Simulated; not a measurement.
**CsGeCl3 (R3m): G0W0 under other settings**

Aim: change settings of a G0W0 run on CsGeCl3 (R3m) and see what moves.

Method: G0W0 on PBE, plane waves, PAW.

### 1. The starting structure

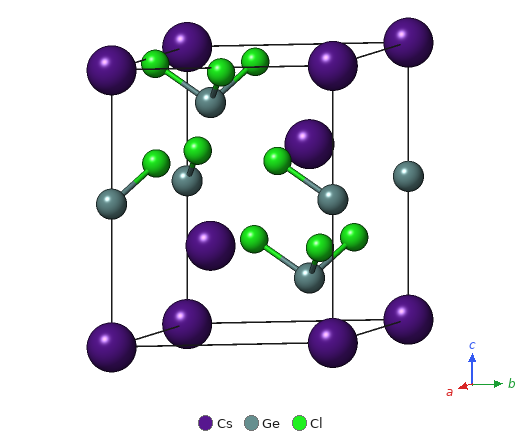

Start, viewed slightly off an axis; caesium purple, germanium teal, chlorine green. This picture shows the conventional cell, with its axes. Bonds to atoms that aren't drawn are left out. Some periodic images of atoms are drawn too.

The cell and positions are those that the Materials Project relaxed with its own functionals (PBE, PBE+U or r2SCAN), kept fixed. Spin-orbit coupling is left out unless a step names it. The default PAW set here is soft_2. Its files were made with PBE.

### 2. The base run: 4×4×4 mesh, 342 empty bands, screening to 95 eV

Now the one-shot GW correction: screening in the RPA, then the self-energy of the levels asked for.

File input.yaml:

```yaml
crystal:
  lattice:
    - [3.8468163907, 2.2209604787, 3.1783005336]
    - [-3.8468163907, 2.2209604787, 3.1783005336]
    - [0.0, -4.4419209574, 3.1783005336]
  atoms:
    - { symbol: Cs, position: [0.99840335, 0.99840335, 0.99840335] }
    - { symbol: Ge, position: [0.51553315, 0.51553315, 0.51553315] }
    - { symbol: Cl, position: [0.49671267, 0.49671267, 0.94863817] }
    - { symbol: Cl, position: [0.49671267, 0.94863817, 0.49671267] }
    - { symbol: Cl, position: [0.94863817, 0.49671267, 0.49671267] }
kpoints:
  mp_grid: { grid: [4, 4, 4] }
hamiltonian:
  xc: pbe
scf:
  occupations: { method: fixed }
gw:
  n_empty_bands: 342
  ecut_chi: 95.0
  qp_bands: [v2, c2]
  qp_kpoints: band_edges
  screening: { model: contour_deformation }
```

The run is started by

```bash
dft run input.yaml --threads 3 --pin off --max-ram 64512MiB --backend cuda --events-out ev --progress --plain --runs-dir out --devices 1 --max-vram 24GiB  # rebuilt from the run's record
```

Numbers of over 12 decimals in the logs are rounded to 6 here.

The log of the run:

```text
GPUs: using 1 of 1 available (devices: 1).
Engine: dft, x86_64-unknown-linux-gnu
Pseudopotentials: kind: paw
Pseudopotential: Cs, paw, valence charge 9, recommended cutoff 420 eV (normal), Cs.paw
Pseudopotential: Ge, paw, valence charge 14, recommended cutoff 420 eV (normal), Ge.paw
Pseudopotential: Cl, paw, valence charge 7, recommended cutoff 420 eV (normal), Cl.paw
Functional definition: PBE
  parameter kappa = 0.804
  parameter beta = 0.066725
  exchange = pbe_x(kappa = kappa, mu = beta*pi^2/3)
  correlation = pbe_c(beta = beta)
device memory: the entry about to start is reckoned to put 1.1 GiB on a device that reports 66.0 GiB free (of which the cap on the GPU budget leaves the run 24.0 GiB)
GPU FFT provider: cuFFT
GPU libraries: cuBLAS 13.8.2, cuFFT 12.4.0, cuSOLVER 12.3.4
Crystal: 5 atoms, lattice volume = 162.925 Å³
Basis set: ecut = 420 eV, 3179 PW (Γ)
Bands: 27, of which v1, the nominal top of the filled ones, is band 22 counted from 1 (21 counted from 0)
Symmetry: 6 space group operations
Space group: R3m (ITA 160), of the structure as read, at distance tolerance 5.5e-5 Å
k-points: 13 of 64 (time reversal used)
Non-local potential: Cs, projectors of the file, l = 0: 3, l = 1: 2, l = 2: 2, l = 3: 2
Non-local potential: Ge, projectors of the file, l = 0: 2, l = 1: 2, l = 2: 3, l = 3: 1
Non-local potential: Cl, projectors of the file, l = 0: 2, l = 1: 2, l = 2: 2
PAW form: soft (Blöchl's): semilocal exchange-correlation on the pseudo side does not see the compensation charge
PAW one-centre angular grid: Cs, 194 points (default); XC on 64 Gauss nodes
PAW one-centre angular grid: Ge, 590 points (default); XC on 64 Gauss nodes
PAW one-centre angular grid: Cl, 110 points (default); XC on 64 Gauss nodes
Initial density: superposition of atomic densities (neutral atoms: chi_scale 0, normalization atom), corrected by the library's trained network
Initial wavefunctions: pseudopotential atomic-orbital guess
GPU buffer pool allocated for 64000 grid points (all kernels)
GPU transforms: local potential and band sums: pruned to the plane-wave sphere, on 40×40×40
Functional: x = pbe(κ = 0.804, μ = 0.219515), c = pbe(β = 0.066725)
SCF iter   1: F=—  HF=-13211.044367 eV  |F-HF|=—  |Δ(HF+E_count)|=         —  Δρ=8.82e-4  dr2=1.61e-3  ethr=1.77e-3  ⟨swp⟩=5.3  Hψ=1422  notcnv=0  defer=34
preconditioner: auto → Resta (q_TF=auto, 2.193 Å⁻¹)  ε∞=3.2  [insulator: Δε(μ)=2.110 eV  Ē_g=10.992 eV  n_scr=26 (ndim 8)  ℏωp=16.5 eV  f_vac=0.066  ε∞_Penn≈3.2]
SCF iter   2: F=—  HF=-13211.044269 eV  |F-HF|=—  |Δ(HF+E_count)|=   9.80e-5  Δρ=4.00e-4  dr2=2.09e-4  ethr=3.66e-6  ⟨swp⟩=3.2  Hψ=766  notcnv=0  defer=38
[...]
E_hartree    = 1739.551856
  E_xc         = -571.437891
  E_vxc        = -556.888109  (∫ρ·V_xc dr)
  E_paw        = -9058.189753  (= ΣΔE_a)
  E_vpaw       = -312.771133  (= ΣTr[D̂ρ^β])
  E_aug_tail   = 0.000586  (compensation charges beyond the density's cutoff)
  E_ewald      = -2379.415687
  E_smearing   = -0.000000  (= −TS)
  E_closure    = -0.000000  (closes the sum)
  Σ components = -13211.044462   (vs F -13211.044462, Δ=0.00e0)
--- Band table (eV; the first three rows and the last of 13) ---
  k-point 0: bands = [... 18 lower, 1.1262, 1.2266, 1.2266, 1.4335, 7.3752, 8.1260, 8.1260, 8.7596, ... 1 higher]
  k-point 1: bands = [... 18 lower, 1.0499, 1.1152, 1.1863, 1.6920, 7.8568, 8.1525, 8.5123, 8.6132, ... 1 higher]
  k-point 2: bands = [... 18 lower, 0.9986, 1.1019, 1.1234, 2.2043, 6.7022, 8.6095, 9.0014, 9.0695, ... 1 higher]
  k-point 12: bands = [... 18 lower, 1.4860, 1.4860, 1.5475, 3.7940, 5.8986, 5.8986, 5.9308, 9.1730, ... 1 higher]
--- G₀W₀: contour deformation, 6 samples at zero and on the imaginary axis and 2 off it, 64 q-points, 342 empty bands' worth ---
  eigenvalues of the whole cell's RPA ε∞ on this k-mesh (on a slab, of 1 + 4πα/V) = 3.7008, 3.8232, 3.8232; static W/v taken at q = 0 is 0.264427
  bands read: the sum over 364 bands ends inside a degenerate multiplet in 1 slot, whose members it reads at an even weight; the widest, k=12: bands 364 to 365 (counted from 1) at 1/2 each
  gw.qp_kpoints: band_edges: 6 of 13 stored k-points solved, in 1 pass; an edge of the gap read off the rows below is read off those points alone
    valence top: of the k-points left out ik 4 came nearest to being solved in a further pass, in band 22 (counted from 1, as in the quasiparticle table): it holds the edge there only if its correction is more favourable than any solved in that band by at least 1.284 eV; those differ by 0.378 eV
    conduction bottom: of the k-points left out ik 4 came nearest to being solved in a further pass, in band 23 (counted from 1, as in the quasiparticle table): it holds the edge there only if its correction is more favourable than any solved in that band by at least 0.383 eV; those differ by 0.311 eV
    ik  band        ε_KS         Σx   Σc(E_QP)       V_xc       Z   E_QP_lin       E_QP  E_QP is
     0    21      1.2266   -20.8286     3.1404   -16.5183  0.7460     0.0191     0.0567  root
     0    22      1.4335   -20.1553     2.8624   -16.2180  0.7428     0.3246     0.3586  root
     0    23      7.3752    -4.1007    -3.3485    -7.8690  0.8315     7.7978     7.7950  root
     0    24      8.1260    -3.6941    -3.2911    -7.5459  0.8323     8.6918     8.6867  root
     6    21      1.5104   -21.0242     3.1740   -16.6714  0.7469     0.2946     0.3316  root
     6    22      3.0438   -18.8305     1.4523   -16.6140  0.7659     2.2688     2.2796  root
     6    23      6.2732    -8.4932    -3.5093   -12.7337  0.7892     7.0142     7.0044  root
     6    24      6.3520    -8.3873    -3.5278   -12.6165  0.7851     7.0625     7.0533  root
[...]
12    21      1.5475   -21.0914     3.1755   -16.7392  0.7471     0.3341     0.3708  root
    12    22      3.7940   -18.3348     1.0453   -16.5928  0.7723     3.0899     3.0973  root
    12    23      5.8986    -7.8371    -3.4011   -11.8750  0.7925     6.5422     6.5354  root
    12    24      5.8986    -7.8371    -3.4011   -11.8750  0.7925     6.5422     6.5354  root
[key lines of the parts left out:]
SCF converged after 6 iterations
Free energy (F): -13211.044462 eV
Fermi energy:    3.794029 eV
```

The job ended after 12 s (1 × NVIDIA H100 80GB HBM3 (shared by 3 runs) with 3 threads of AMD EPYC 7R13 (Zen 3), shared host; peak memory 1.7 GiB; 18 s of CPU time).

This step gave:

```
bands summed                                 : 364
RPA ε∞ on this mesh (eigenvalues)            : 3.701, 3.823, 3.823
plane waves in the screening matrix          : 347
q-points in the mesh                         : 64
G0W0 gap on the mesh                         : 3.438 eV
k of the valence top                         : -0.5, -0.5, -0.5
k of the conduction bottom                   : -0.5, -0.5, -0.5
starting gap on the mesh                     : 2.105 eV
Z at the valence top                         : 0.7723
Z at the conduction bottom                   : 0.7925
least direct G0W0 gap on the computed points : 3.438 eV
```

The gap on the mesh goes from 2.10 eV to 3.44 eV, a correction of +1.33 eV. Between the two edge states, bare exchange in place of the xc potential would open the gap by 5.78 eV, and correlation takes back 4.45 eV.

### 3. Variant: coarser q mesh

Edit input.yaml of step 2 so:

```diff
@@ -12,3 +12,3 @@
 kpoints:
-  mp_grid: { grid: [4, 4, 4] }
+  mp_grid: { grid: [2, 2, 2] }
 hamiltonian:
@@ -18,4 +18,4 @@
 gw:
-  n_empty_bands: 342
-  ecut_chi: 95.0
+  n_empty_bands: 369
+  ecut_chi: 100
   qp_bands: [v2, c2]
@@ -23 +23,2 @@
   screening: { model: contour_deformation }
+  q_mesh: [1, 1, 1]
```

The log of the run:

```text
GPUs: using 1 of 1 available (devices: 1).
[...]
concurrent solve slots: 2 of 3 are kept, ahead of what memory takes: no pass of the eigensolver takes more rounds on 2
[...]
GPU FFT provider: cuFFT
GPU libraries: cuBLAS 13.8.2, cuFFT 12.4.0, cuSOLVER 12.3.4
Crystal: 5 atoms, lattice volume = 162.925 Å³
Basis set: ecut = 420 eV, 3179 PW (Γ)
Bands: 27, of which v1, the nominal top of the filled ones, is band 22 counted from 1 (21 counted from 0)
Symmetry: 6 space group operations
[...]
k-points: 4 of 8
[...]
GPU buffer pool allocated for 64000 grid points (all kernels)
[...]
SCF iter   1: F=—  HF=-13210.682551 eV  |F-HF|=—  |Δ(HF+E_count)|=         —  Δρ=3.14e-3  dr2=1.41e-2  ethr=1.77e-3  ⟨swp⟩=5.5  Hψ=431  notcnv=0  defer=10
[...]
SCF iter   7: F=-13210.678624 eV  HF=-13210.678624 eV  |F-HF|=8.81e-9  |Δ(HF+E_count)|=   1.14e-7  Δρ=2.02e-6  dr2=1.15e-8  ethr=2.27e-10  ⟨swp⟩=10.8  Hψ=480  notcnv=0
SCF 1 converged in 7 iterations: F = -13210.678624 eV  dr2 = 1.15e-8
[...]
NSCF: frozen V_eff on 4 k-points
[...]
G₀W₀ screening: q 1/1
[... further progress lines ...]
[...]
SCF converged after 7 iterations
Free energy (F): -13210.678624 eV
[...]
Internal energy: -13210.678624 eV  (E = F + TS)
E sigma→0 (E₀):  -13210.678624 eV
Fermi energy:    3.820718 eV
[...]
--- Band table (eV) ---
  k-point 0: bands = [... 18 lower, 1.1566, 1.2594, 1.2594, 1.4676, 7.3826, 8.1314, 8.1314, 8.7656, ... 1 higher]
  k-point 1: bands = [... 18 lower, 1.0297, 1.1324, 1.1543, 2.2347, 6.7124, 8.6187, 9.0103, 9.0809, ... 1 higher]
  k-point 2: bands = [... 18 lower, 1.0789, 1.0919, 1.5433, 3.0719, 6.2824, 6.3630, 8.7800, 9.3683, ... 1 higher]
  k-point 3: bands = [... 18 lower, 1.5194, 1.5194, 1.5800, 3.8207, 5.9094, 5.9094, 5.9393, 9.1778, ... 1 higher]
[...]
0    21      1.2594   -21.4160     3.9979   -16.5096  0.6927     0.3086     0.3509  root
     0    22      1.4676   -20.8168     3.7086   -16.2114  0.6978     0.5306     0.5709  root
     0    23      7.3826    -3.5139    -4.3659    -7.8735  0.7420     7.3763     7.3763  root
     0    24      8.1314    -3.1843    -4.3170    -7.5458  0.7414     8.1760     8.1760  root
     1    21      1.1543   -20.8097     3.9220   -15.9873  0.6935     0.2120     0.2539  root
     1    22      2.2347   -20.7204     3.4638   -16.3242  0.7020     1.2586     1.3024  root
     1    23      6.7124    -7.6025    -4.9402   -13.2109  0.7167     7.4012     7.3807  root
     1    24      8.6187    -4.5383    -4.3355    -8.9383  0.7380     8.6833     8.6831  root
[...]
3    21      1.5800   -21.7094     4.0573   -16.7284  0.6913     0.6126     0.6564  root
     3    22      3.8207   -20.6897     3.1543   -16.6041  0.7016     2.8465     2.8895  root
     3    23      5.9094    -6.4775    -4.8120   -11.8516  0.7192     6.4852     6.4714  root
     3    24      5.9094    -6.4775    -4.8120   -11.8516  0.7192     6.4852     6.4714  root
```

Elapsed: 4.2 s, on 1 × NVIDIA H100 80GB HBM3 (shared by 3 runs) with 3 threads; peak memory 1.2 GiB; 5.1 s of CPU time.

Against the base:

```csv
setting,base,variant
mesh,4×4×4,2×2×2
empty bands,342,369
screening cutoff (eV),95.0,100
q mesh,-,"[1, 1, 1]"
```

```csv
quantity,variant,base
starting gap on the mesh,2.089,2.105
G0W0 gap on the mesh,3.582,3.438
least direct G0W0 gap on the computed points,3.582,3.438
Z at the valence top,0.702,0.772
Z at the conduction bottom,0.719,0.792
```

### 4. Outcome

| Property | Result |
| --- | --- |
| base | 3.44 eV, 12 s |
| coarser q mesh | 3.58 eV, 4.2 s |

In words: Coarser q mesh: the gap moves by +0.14 eV and the time by a factor of 0.36; such settings are too crude to quote. The variant differs from the base in mesh, empty bands, screening cutoff and q mesh together, so the change can't be laid to one of them. All runs here use a coarse mesh and modest cutoffs; they test settings and are not final values. The many-body steps are scalar-relativistic: spin-orbit coupling is not in them.

[Paths, hosts, dates, memory and timing lines, banners, echoed tables and standing remarks are left out of the program output.]

[Logs are printed without paths, hosts, clocks, repeated set-up lines and the standing remarks that a program may print on its own settings, such as how far it seeks lower states.]

[Runs of the session that timed out or met a known fault of the program may be left out.]

[Cells called generated may have been cut or substituted from an entry of the Crystallography Open Database or the Materials Project.]

[Hosts, paths, dates, database ids (printed as entryN), source tags and the programs' standing remarks are cut or masked in the printed files.]
